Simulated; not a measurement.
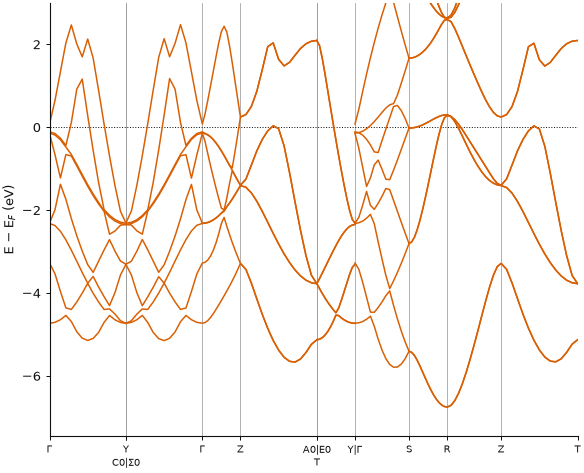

Band structure. Energies are counted from the Fermi level.

System: InSb, space group Cmcm, 4 atoms in the cell.

```xyz
4
Lattice="3.0403 -3.0422 0.0000 3.0403 3.0422 0.0000 0.0000 0.0000 6.0998" Properties=species:S:1:pos:R:3 pbc="T T T"
In    3.0403    1.5219    1.5250
In    3.0403   -1.5219    4.5749
Sb    3.0403   -1.5202    1.5250
Sb    3.0403    1.5202    4.5749
```

Computed with an electronic-structure code: DFT r2SCAN, scalar-relativistic, plane waves, PAW, no spin polarisation, 10×10×8 k mesh, 500 eV cutoff, Gaussian smearing of 0.1 eV.

Does this material conduct, going by its bands?

Answer. A metal: 6 bands cross the Fermi level along this path.

The r2SCAN single point behind this (4 atoms in its input) took 4.9 min (wall time) on one thread of Intel Xeon Platinum 8375C (Ice Lake), with a peak memory of 1.6 GiB. The host was shared with other jobs. The program was a development build.
